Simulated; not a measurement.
**ClH3NO2V: a spread of methods and bases**

Aim: run ClH3NO2V under a spread of inputs, and see what each costs and gives.

Program: an electronic-structure code, Gaussian basis. Level of theory: the settings change from run to run. These are calculated values, not measurements.

### 1 The geometry

The structure was relaxed beforehand with PBE0-D4 in a triple-zeta def2 set.

SMILES `[NH2][V](=[O])([OH])[Cl]`, 8 atoms, charge 0, spin multiplicity 1.

Atoms are counted from 1 here; the program's logs count them from 0.

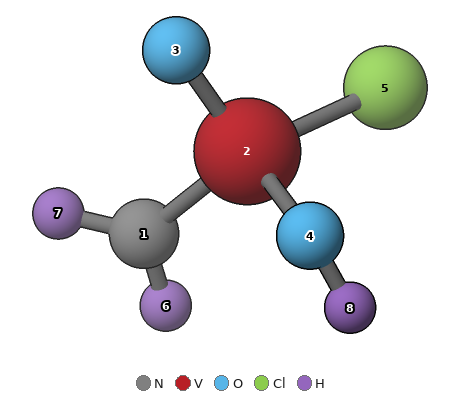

The geometry (nitrogen grey, vanadium red, oxygen blue, chlorine green, hydrogen purple); atoms are numbered from 1 in the order of the file.

### 2 wPBEh/def2-mTZVP

This run has relativity set to scalar, the search for lower states set to full.

in.yaml

```yaml
crystal:
  periodic: [false, false, false]
  atoms:
    - {symbol: N, position_ang: [-0.707096, 1.065961, 0.159155]}
    - {symbol: V, position_ang: [0.602748, -0.176166, 0.064827]}
    - {symbol: O, position_ang: [1.578705, 0.156797, 1.218104]}
    - {symbol: O, position_ang: [-0.002024, -1.818918, 0.291735]}
    - {symbol: Cl, position_ang: [1.554089, -0.027300, -1.884800]}
    - {symbol: H, position_ang: [-1.493511, 1.099644, -0.475482]}
    - {symbol: H, position_ang: [-0.739875, 1.806805, 0.843578]}
    - {symbol: H, position_ang: [-0.700836, -2.164024, -0.272918]}
basis:
  gaussian: {orbitals: def2-mTZVP}
hamiltonian: {xc: {name: wPBEh}, pseudopotentials: {relativity: scalar}}
scf: {lower_state_search: full}
output: {forces: true}
```

Run with:

```
dft run in.yaml --threads 4 --pin off --events-out ev --progress --plain --max-ram 10444MiB
```

Output:

```text
Functional definition: wPBEh
  name "wPBEh"
  cite "Heyd, Scuseria & Ernzerhof, J. Chem. Phys. 118, 8207 (2003) doi:10.1063/1.1564060"
  cite "Krukau, Vydrov, Izmaylov & Scuseria, J. Chem. Phys. 125, 224106 (2006) doi:10.1063/1.2404663"
  cite "Heyd & Scuseria, J. Chem. Phys. 120, 7274 (2004) doi:10.1063/1.1668634"
  cite "Ernzerhof & Perdew, J. Chem. Phys. 109, 3313 (1998) doi:10.1063/1.476928"
  cite "Perdew, Burke & Ernzerhof, Phys. Rev. Lett. 77, 3865 (1996) doi:10.1103/PhysRevLett.77.3865"
  parent pbe
  parameter a = 0.25
  parameter omega = 0.11/bohr
  exchange = wpbe_x - a*pbe_x_sr(omega) + a*exact_x_sr(omega)
  correlation = pbe_c
1220 factors; integrals over basis functions are off by at most 9.9e-4 eV
115 factors; integrals over basis functions are off by at most 2.9e-7 eV
mean field evaluation 1: about -43972.6216 eV, gradient 1.1e2 eV
mean field evaluation 2: about -43972.7369 eV, gradient 1.1e2 eV
mean field evaluation 4: about -43980.2187 eV, gradient 8.7e1 eV
mean field evaluation 8: about -43993.8978 eV, gradient 3.1e0 eV
mean field evaluation 16: about -43993.9416 eV, gradient 4.4e-3 eV
mean field evaluation 32: about -43922.0855 eV, gradient 1.4e2 eV
mean field evaluation 64: about -43739.6805 eV, gradient 3.9e2 eV
mean field -43993.94159541 eV, -1616.7475334665 hartree, gradient 2.8e-5 eV, S^2 0.000000; 3 other end points of the search recorded, 0 dependent functions left out
the calculation of the forces begins
reference -43993.94163859 eV, -1616.7475350536 hartree; 33, 33 occupied and 98, 98 virtual orbitals, 1220 factors
Total energy: -43993.94163859 eV, -1616.7475350536 hartree
Relativity: scalar
Atom 0 at    -0.707096     1.065961     0.159155 Å, force     0.034905    -0.017199     0.014488 eV/Å
Atom 1 at     0.602748    -0.176166     0.064827 Å, force    -0.316828    -0.042414    -0.366846 eV/Å
Atom 2 at     1.578705     0.156797     1.218104 Å, force     0.327658     0.096295     0.412511 eV/Å
Atom 3 at    -0.002024    -1.818918     0.291735 Å, force     0.117348    -0.120988     0.174243 eV/Å
Atom 4 at     1.554089    -0.027300    -1.884800 Å, force     0.073279     0.006972    -0.126335 eV/Å
Atom 5 at    -1.493511     1.099644    -0.475482 Å, force    -0.087714     0.018919    -0.056054 eV/Å
Atom 6 at    -0.739875     1.806805     0.843578 Å, force    -0.019377     0.083869     0.062935 eV/Å
Atom 7 at    -0.700836    -2.164024    -0.272918 Å, force    -0.129270    -0.025454    -0.114943 eV/Å
Dipole moment:    -0.872005     0.185480    -0.086662 e Å
```

Run time: 4.7 s. Hardware: 4 threads of Intel Xeon Platinum 8488C, shared host; peak memory 0.46 GiB.

Largest force 0.536 eV/Å, dipole 4.30 D.

### 3 PBE-QIDH/def2-TZVPP

Options: the search for lower states set to light.

in.yaml: that of step 2 with these lines changed.

```diff
@@ -12,5 +12,4 @@
 basis:
-  gaussian: {orbitals: def2-mTZVP}
-hamiltonian: {xc: {name: wPBEh}, pseudopotentials: {relativity: scalar}}
-scf: {lower_state_search: full}
-output: {forces: true}
+  gaussian: {orbitals: def2-TZVPP}
+hamiltonian: {xc: {name: PBE-QIDH}}
+scf: {lower_state_search: light}
```

Launched as before.

Output:

```text
Functional definition: PBE-QIDH
  name "PBE-QIDH"
  cite "Brémond, Sancho-García, Pérez-Jiménez & Adamo, J. Chem. Phys. 141, 031101 (2014) doi:10.1063/1.4890314"
  cite "Perdew, Burke & Ernzerhof, Phys. Rev. Lett. 77, 3865 (1996) doi:10.1103/PhysRevLett.77.3865"
  parameter a = 3^(-1/3)
  parameter c = 1/3
  exchange = (1 - a)*pbe_x + a*exact_x
  correlation = (1 - c)*pbe_c + c*(mp2_os + mp2_ss)
1541 factors; integrals over basis functions are off by at most 9.3e-4 eV
mean field evaluation 1: about -43796.2596 eV, gradient 9.8e1 eV
mean field evaluation 2: about -43796.4417 eV, gradient 9.8e1 eV
mean field evaluation 4: about -43809.4468 eV, gradient 4.5e1 eV
mean field evaluation 8: about -43812.4430 eV, gradient 1.3e0 eV
mean field evaluation 16: about -43812.4691 eV, gradient 7.6e-3 eV
mean field evaluation 32: about -43750.8789 eV, gradient 1.1e2 eV
mean field -43812.46905660 eV, -1610.0785406721 hartree, gradient 6.3e-6 eV, S^2 0.000000; 0 other end points of the search recorded, 0 dependent functions left out
13 core orbitals not correlated: weight in the atoms' cores, before any rotation towards them, 1.000 or more for the frozen orbitals, at most 0.000 for the correlated occupied ones
reference -43812.46906943 eV, -1610.0785411434 hartree; 20, 20 occupied and 208, 208 virtual orbitals, 1541 factors
second order -49.43415553 eV of doubles, -0.00000000 eV of singles
Total energy: -43828.94712127 eV, -1610.6840983794 hartree
```

Wall time 6.5 s (4 threads of Intel Xeon Platinum 8488C, shared host); peak memory 0.81 GiB.

### 4 BLYP/6-31G*

This run has multiplicity 3, coordinates scaled by 0.96, D3(BJ) dispersion.

in.yaml

```yaml
crystal:
  periodic: [false, false, false]
  atoms:
    - {symbol: N, position_ang: [-0.678813, 1.023323, 0.152789]}
    - {symbol: V, position_ang: [0.578638, -0.169119, 0.062234]}
    - {symbol: O, position_ang: [1.515557, 0.150525, 1.169379]}
    - {symbol: O, position_ang: [-0.001943, -1.746161, 0.280065]}
    - {symbol: Cl, position_ang: [1.491926, -0.026208, -1.809408]}
    - {symbol: H, position_ang: [-1.433771, 1.055658, -0.456463]}
    - {symbol: H, position_ang: [-0.710280, 1.734533, 0.809835]}
    - {symbol: H, position_ang: [-0.672803, -2.077463, -0.262001]}
basis:
  gaussian: {orbitals: "6-31G*"}
magnetization: {spin_polarized: true, initial_magnetization: 2}
hamiltonian: {xc: {name: BLYP}, dispersion: d3bj}
output: {forces: true}
```

Launched as before.

Output:

```text
Functional definition: BLYP
  name "BLYP"
  cite "Becke, Phys. Rev. A 38, 3098 (1988) doi:10.1103/PhysRevA.38.3098"
  cite "Lee, Yang & Parr, Phys. Rev. B 37, 785 (1988) doi:10.1103/PhysRevB.37.785"
  parameter beta = 0.0042
  parameter a = 0.04918
  parameter b = 0.132
  parameter c = 0.2533
  parameter d = 0.349
  exchange = b88_x(beta = beta)
  correlation = lyp_c(a = a, b = b, c = c, d = d)
1243 factors; their error is unknown
mean field evaluation 1: about -43814.5959 eV, gradient 8.0e1 eV
mean field evaluation 2: about -43529.5110 eV, gradient 2.5e2 eV
mean field evaluation 4: about -43807.8714 eV, gradient 1.0e2 eV
mean field evaluation 8: about -43840.6767 eV, gradient 2.7e0 eV
mean field evaluation 16: about -43840.9155 eV, gradient 8.0e-3 eV
mean field evaluation 32: about -43837.5939 eV, gradient 2.3e1 eV
mean field evaluation 64: about -43840.6448 eV, gradient 4.1e0 eV
mean field evaluation 96: about -43839.4266 eV, gradient 9.3e-1 eV
mean field -43840.91553958 eV, -1611.1239296396 hartree, gradient 4.1e-6 eV, S^2 2.004734; 10 other end points of the search recorded, 0 dependent functions left out
the calculation of the forces begins
reference -43840.91594433 eV, -1611.1239445141 hartree; 34, 32 occupied and 72, 74 virtual orbitals, 1243 factors
Total energy: -43841.34687263 eV, -1611.1397808370 hartree
Atom 0 at    -0.678813     1.023323     0.152789 Å, force    -3.244448     2.211960    -0.103299 eV/Å
Atom 1 at     0.578638    -0.169119     0.062234 Å, force     1.085338    -2.775171    -2.583678 eV/Å
Atom 2 at     1.515557     0.150525     1.169379 Å, force     5.773004     2.216150     5.913954 eV/Å
Atom 3 at    -0.001943    -1.746161     0.280065 Å, force    -0.191080    -3.269288     2.476837 eV/Å
Atom 4 at     1.491926    -0.026208    -1.809408 Å, force     1.485891     0.464050    -3.559723 eV/Å
Atom 5 at    -1.433771     1.055658    -0.456463 Å, force    -2.320830     0.678910    -1.894713 eV/Å
Atom 6 at    -0.710280     1.734533     0.809835 Å, force    -0.265008     2.191462     1.943544 eV/Å
Atom 7 at    -0.672803    -2.077463    -0.262001 Å, force    -2.322867    -1.718074    -2.192923 eV/Å
Dipole moment:    -1.068177     0.290237    -0.192832 e Å
```

Run time: 8.5 s. Hardware: 4 threads of Intel Xeon Platinum 8488C, shared host; peak memory 0.25 GiB.

Largest force 8.557 eV/Å, dipole 5.40 D, ⟨S²⟩ 2.005.

### 5 PBEsol/aug-cc-pVDZ

This run has atoms shaken by 0.03 Å.

in.yaml

```yaml
crystal:
  periodic: [false, false, false]
  atoms:
    - {symbol: N, position_ang: [-0.664660, 1.086727, 0.113980]}
    - {symbol: V, position_ang: [0.599197, -0.173870, 0.060585]}
    - {symbol: O, position_ang: [1.560576, 0.158918, 1.185506]}
    - {symbol: O, position_ang: [0.011371, -1.809816, 0.253606]}
    - {symbol: Cl, position_ang: [1.547182, 0.060265, -1.902748]}
    - {symbol: H, position_ang: [-1.461421, 1.106639, -0.479676]}
    - {symbol: H, position_ang: [-0.706245, 1.797337, 0.873263]}
    - {symbol: H, position_ang: [-0.740946, -2.159742, -0.285476]}
basis:
  gaussian: {orbitals: aug-cc-pVDZ}
hamiltonian: {xc: {name: PBEsol}}
output: {forces: true}
```

Launched as before.

Output:

```text
Functional definition: PBEsol
  name "PBEsol"
  cite "Perdew et al., Phys. Rev. Lett. 100, 136406 (2008) doi:10.1103/PhysRevLett.100.136406"
  cite "Perdew, Burke & Ernzerhof, Phys. Rev. Lett. 77, 3865 (1996) doi:10.1103/PhysRevLett.77.3865"
  parent pbesol
  exchange = pbesol_x
  correlation = pbesol_c
1633 factors; their error is unknown
mean field evaluation 1: about -43746.2672 eV, gradient 1.1e2 eV
mean field evaluation 2: about -43534.0765 eV, gradient 3.0e2 eV
mean field evaluation 4: about -43739.6949 eV, gradient 1.5e2 eV
mean field evaluation 8: about -43768.6147 eV, gradient 3.1e-1 eV
mean field -43768.61524708 eV, -1608.4669428971 hartree, gradient 1.2e-5 eV, S^2 0.000000; 0 other end points of the search recorded, 0 dependent functions left out
the calculation of the forces begins
reference -43768.61532363 eV, -1608.4669457102 hartree; 33, 33 occupied and 149, 149 virtual orbitals, 1633 factors
Total energy: -43768.61532363 eV, -1608.4669457102 hartree
Atom 0 at    -0.664660     1.086727     0.113980 Å, force     0.484646     0.889655     1.710128 eV/Å
Atom 1 at     0.599197    -0.173870     0.060585 Å, force    -1.053104    -0.394117    -3.083812 eV/Å
Atom 2 at     1.560576     0.158918     1.185506 Å, force     2.086004     0.660317     2.576071 eV/Å
Atom 3 at     0.011371    -1.809816     0.253606 Å, force    -0.733962    -1.038792    -0.072811 eV/Å
Atom 4 at     1.547182     0.060265    -1.902748 Å, force     0.022357    -0.091466     0.065593 eV/Å
Atom 5 at    -1.461421     1.106639    -0.479676 Å, force    -1.215945     0.114628    -0.903449 eV/Å
Atom 6 at    -0.706245     1.797337     0.873263 Å, force    -0.042072    -0.365606    -0.565480 eV/Å
Atom 7 at    -0.740946    -2.159742    -0.285476 Å, force     0.452076     0.225380     0.273760 eV/Å
Dipole moment:    -0.867024     0.141272     0.017868 e Å
```

Wall time 2.6 s (4 threads of Intel Xeon Platinum 8488C, shared host); peak memory 0.31 GiB.

Largest force 3.380 eV/Å, dipole 4.22 D.

### 6 wPBEh/x2c-TZVPPall

This run has atoms shaken by 0.03 Å.

in.yaml

```yaml
crystal:
  periodic: [false, false, false]
  atoms:
    - {symbol: N, position_ang: [-0.726336, 1.065489, 0.102566]}
    - {symbol: V, position_ang: [0.528167, -0.166224, 0.093307]}
    - {symbol: O, position_ang: [1.565939, 0.154675, 1.221786]}
    - {symbol: O, position_ang: [-0.033586, -1.852822, 0.302535]}
    - {symbol: Cl, position_ang: [1.511186, -0.008008, -1.890836]}
    - {symbol: H, position_ang: [-1.509152, 1.154645, -0.433284]}
    - {symbol: H, position_ang: [-0.736177, 1.798865, 0.815951]}
    - {symbol: H, position_ang: [-0.706892, -2.145906, -0.282848]}
basis:
  gaussian: {orbitals: x2c-TZVPPall}
hamiltonian: {xc: {name: wPBEh}}
output: {forces: true}
```

The command is unchanged.

Output:

```text
Functional definition: wPBEh
  name "wPBEh"
  cite "Heyd, Scuseria & Ernzerhof, J. Chem. Phys. 118, 8207 (2003) doi:10.1063/1.1564060"
  cite "Krukau, Vydrov, Izmaylov & Scuseria, J. Chem. Phys. 125, 224106 (2006) doi:10.1063/1.2404663"
  cite "Heyd & Scuseria, J. Chem. Phys. 120, 7274 (2004) doi:10.1063/1.1668634"
  cite "Ernzerhof & Perdew, J. Chem. Phys. 109, 3313 (1998) doi:10.1063/1.476928"
  cite "Perdew, Burke & Ernzerhof, Phys. Rev. Lett. 77, 3865 (1996) doi:10.1103/PhysRevLett.77.3865"
  parent pbe
  parameter a = 0.25
  parameter omega = 0.11/bohr
  exchange = wpbe_x - a*pbe_x_sr(omega) + a*exact_x_sr(omega)
  correlation = pbe_c
1466 factors; their error is unknown
103 factors; integrals over basis functions are off by at most 3.0e-7 eV
mean field evaluation 1: about -44003.4955 eV, gradient 1.1e2 eV
mean field evaluation 2: about -43599.8223 eV, gradient 5.4e2 eV
mean field evaluation 4: about -44016.4461 eV, gradient 6.4e1 eV
mean field evaluation 8: about -44022.5069 eV, gradient 4.1e-1 eV
mean field evaluation 16: about -44022.6247 eV, gradient 2.4e-3 eV
mean field -44022.62465867 eV, -1617.8016165995 hartree, gradient 4.2e-5 eV, S^2 0.000000; 0 other end points of the search recorded, 0 dependent functions left out
the calculation of the forces begins
reference -44022.62470209 eV, -1617.8016181952 hartree; 33, 33 occupied and 208, 208 virtual orbitals, 1466 factors
Total energy: -44022.62470209 eV, -1617.8016181952 hartree
Relativity: scalar
Atom 0 at    -0.726336     1.065489     0.102566 Å, force     1.292384     1.353729     2.669815 eV/Å
Atom 1 at     0.528167    -0.166224     0.093307 Å, force     2.238668    -1.459204    -0.239526 eV/Å
Atom 2 at     1.565939     0.154675     1.221786 Å, force    -0.908836    -0.059335    -0.591101 eV/Å
Atom 3 at    -0.033586    -1.852822     0.302535 Å, force     0.933878     1.072741     0.674561 eV/Å
Atom 4 at     1.511186    -0.008008    -1.890836 Å, force    -0.312339    -0.090108     0.549556 eV/Å
Atom 5 at    -1.509152     1.154645    -0.433284 Å, force    -2.488620     0.030852    -1.980018 eV/Å
Atom 6 at    -0.736177     1.798865     0.815951 Å, force     0.167646    -0.359919    -0.334849 eV/Å
Atom 7 at    -0.706892    -2.145906    -0.282848 Å, force    -0.922782    -0.488756    -0.748439 eV/Å
Dipole moment:    -0.917952     0.256558    -0.057642 e Å
```

It took 4.9 s on 4 threads of Intel Xeon Platinum 8488C, shared host; peak memory 0.82 GiB.

Largest force 3.260 eV/Å, dipole 4.59 D.

### 7 PBE0-DH/aug-pcseg-2

Set apart from the defaults: multiplicity 3, atoms shaken by 0.03 Å.

in.yaml

```yaml
crystal:
  periodic: [false, false, false]
  atoms:
    - {symbol: N, position_ang: [-0.705426, 1.056033, 0.153996]}
    - {symbol: V, position_ang: [0.628066, -0.117144, 0.084621]}
    - {symbol: O, position_ang: [1.532359, 0.180435, 1.234334]}
    - {symbol: O, position_ang: [0.039885, -1.826634, 0.243968]}
    - {symbol: Cl, position_ang: [1.554671, -0.014485, -1.879519]}
    - {symbol: H, position_ang: [-1.486288, 1.024214, -0.484451]}
    - {symbol: H, position_ang: [-0.770941, 1.849996, 0.919545]}
    - {symbol: H, position_ang: [-0.729260, -2.135836, -0.330874]}
basis:
  gaussian: {orbitals: aug-pcseg-2}
magnetization: {spin_polarized: true, initial_magnetization: 2}
hamiltonian: {xc: {name: PBE0-DH}}
output: {forces: true}
```

Launched as before.

Output:

```text
Functional definition: PBE0-DH
  name "PBE0-DH"
  cite "Brémond & Adamo, J. Chem. Phys. 135, 024106 (2011) doi:10.1063/1.3604569"
  cite "Perdew, Burke & Ernzerhof, Phys. Rev. Lett. 77, 3865 (1996) doi:10.1103/PhysRevLett.77.3865"
  parameter a = 1/2
  parameter c = 1/8
  exchange = (1 - a)*pbe_x + a*exact_x
  correlation = (1 - c)*pbe_c + c*(mp2_os + mp2_ss)
2243 factors; integrals over basis functions are off by at most 8.4e-4 eV
mean field evaluation 1: about -43807.9767 eV, gradient 6.3e1 eV
mean field evaluation 2: about -43808.0734 eV, gradient 6.3e1 eV
mean field evaluation 4: about -43816.3392 eV, gradient 4.2e1 eV
mean field evaluation 8: about -43823.2110 eV, gradient 2.9e0 eV
mean field evaluation 16: about -43823.4480 eV, gradient 2.2e-1 eV
mean field evaluation 32: about -43823.6756 eV, gradient 1.4e-4 eV
mean field evaluation 64: about -43800.8011 eV, gradient 5.5e1 eV
mean field evaluation 96: about -43822.9598 eV, gradient 1.4e0 eV
mean field -43823.67563681 eV, -1610.4903748986 hartree, gradient 3.3e-6 eV, S^2 2.016253; 4 other end points of the search recorded, 0 dependent functions left out
13 core orbitals not correlated: weight in the atoms' cores, before any rotation towards them, 1.000 or more for the frozen orbitals, at most 0.000 for the correlated occupied ones
reference -43823.67567414 eV, -1610.4903762703 hartree; 21, 19 occupied and 304, 306 virtual orbitals, 2243 factors
second order -48.53829276 eV of doubles, -0.00000000 eV of singles
the calculation of the forces begins
Total energy: -43829.74296073 eV, -1610.7133449402 hartree
Atom 0 at    -0.705426     1.056033     0.153996 Å, force    -5.323152     6.757312     2.528816 eV/Å
Atom 1 at     0.628066    -0.117144     0.084621 Å, force     3.449698    -7.786977    -3.193839 eV/Å
Atom 2 at     1.532359     0.180435     1.234334 Å, force     3.213542     2.037366     4.161179 eV/Å
Atom 3 at     0.039885    -1.826634     0.243968 Å, force    -2.910219    -0.514140    -1.341431 eV/Å
Atom 4 at     1.554671    -0.014485    -1.879519 Å, force     0.153511     0.665709    -1.051345 eV/Å
Atom 5 at    -1.486288     1.024214    -0.484451 Å, force    -0.321707     0.502130     0.041281 eV/Å
Atom 6 at    -0.770941     1.849996     0.919545 Å, force    -0.199021    -2.117229    -2.400820 eV/Å
Atom 7 at    -0.729260    -2.135836    -0.330874 Å, force     1.937348     0.455830     1.256158 eV/Å
Dipole moment:    -1.312643     0.714343     0.069263 e Å
```

It took 1.9 min on 4 threads of Intel Xeon Platinum 8488C, shared host; peak memory 2.4 GiB.

Largest force 9.096 eV/Å, dipole 7.19 D, ⟨S²⟩ 2.016.

### 8 wB97/def2-mTZVPP

Set apart from the defaults: charge +1, multiplicity 2, restricted open-shell orbitals.

in.yaml

```yaml
crystal:
  periodic: [false, false, false]
  atoms:
    - {symbol: N, position_ang: [-0.707096, 1.065961, 0.159155]}
    - {symbol: V, position_ang: [0.602748, -0.176166, 0.064827]}
    - {symbol: O, position_ang: [1.578705, 0.156797, 1.218104]}
    - {symbol: O, position_ang: [-0.002024, -1.818918, 0.291735]}
    - {symbol: Cl, position_ang: [1.554089, -0.027300, -1.884800]}
    - {symbol: H, position_ang: [-1.493511, 1.099644, -0.475482]}
    - {symbol: H, position_ang: [-0.739875, 1.806805, 0.843578]}
    - {symbol: H, position_ang: [-0.700836, -2.164024, -0.272918]}
basis:
  gaussian: {orbitals: def2-mTZVPP}
total_charge: 1
magnetization: {spin_polarized: false, initial_magnetization: 1}
hamiltonian: {xc: {name: wB97}}
output: {forces: true}
```

The command is unchanged.

Output:

```text
Functional definition: wB97
  name "wB97"
  cite "Chai & Head-Gordon, J. Chem. Phys. 128, 084106 (2008) doi:10.1063/1.2834918"
  cite "Becke, J. Chem. Phys. 107, 8554 (1997) doi:10.1063/1.475007"
  parameter omega = 0.4/bohr
  parameter cx1 = 1.13116
  parameter cx2 = -2.74915
  parameter cx3 = 12.0900
  parameter cx4 = -5.71642
  parameter css1 = -2.55352
  parameter css2 = 11.8926
  parameter css3 = -26.9452
  parameter css4 = 17.0927
  parameter cos1 = 3.99051
  parameter cos2 = -17.0066
  parameter cos3 = 1.07292
  parameter cos4 = 8.88211
  # The coefficients of nought are those of the uniform gas.
  exchange = spin_sum(e_x_unif_sr(omega)*poly(b97_u_x, 1, cx1, cx2, cx3, cx4)) + exact_x_lr(omega)
  correlation = spin_sum(e_c_pw_same_spin*poly(b97_u_same, 1, css1, css2, css3, css4))
      + integral(e_c_pw_opposite_spin*poly(b97_u_opposite, 1, cos1, cos2, cos3, cos4))
1250 factors; their error is unknown
455 factors; integrals over basis functions are off by at most 1.4e-5 eV
mean field evaluation 1: about -43815.9097 eV, gradient 1.2e2 eV
mean field evaluation 2: about -43504.4868 eV, gradient 5.0e2 eV
mean field evaluation 4: about -43835.8653 eV, gradient 3.3e1 eV
mean field evaluation 8: about -43838.4346 eV, gradient 1.4e0 eV
mean field evaluation 16: about -43815.9131 eV, gradient 1.2e2 eV
mean field evaluation 32: about -43793.6468 eV, gradient 9.6e1 eV
mean field evaluation 64: about -43838.4289 eV, gradient 2.4e0 eV
mean field -43838.66304710 eV, -1611.0411520678 hartree, gradient 1.6e-5 eV, S^2 0.750000; 2 other end points of the search recorded, 0 dependent functions left out
the calculation of the forces begins
reference -43838.66303924 eV, -1611.0411517790 hartree; 33, 32 occupied and 114, 115 virtual orbitals, 1250 factors
Total energy: -43838.66303924 eV, -1611.0411517790 hartree
Atom 0 at    -0.707096     1.065961     0.159155 Å, force    -2.732139     2.397789     0.149325 eV/Å
Atom 1 at     0.602748    -0.176166     0.064827 Å, force     4.903205    -4.207048    -0.616433 eV/Å
Atom 2 at     1.578705     0.156797     1.218104 Å, force    -0.784210    -0.266839    -0.818034 eV/Å
Atom 3 at    -0.002024    -1.818918     0.291735 Å, force     0.168034     1.450940     0.591366 eV/Å
Atom 4 at     1.554089    -0.027300    -1.884800 Å, force    -0.660571     0.223750     1.076182 eV/Å
Atom 5 at    -1.493511     1.099644    -0.475482 Å, force    -0.607621     0.164569    -0.367802 eV/Å
Atom 6 at    -0.739875     1.806805     0.843578 Å, force    -0.128671     0.662935     0.433428 eV/Å
Atom 7 at    -0.700836    -2.164024    -0.272918 Å, force    -0.158026    -0.426097    -0.448031 eV/Å
Dipole moment:    -1.395470     0.637151     0.054957 e Å
```

It took 10 s on 4 threads of Intel Xeon Platinum 8488C, shared host; peak memory 0.59 GiB.

Largest force 6.490 eV/Å.

(Part 1 of 2 ends here.)
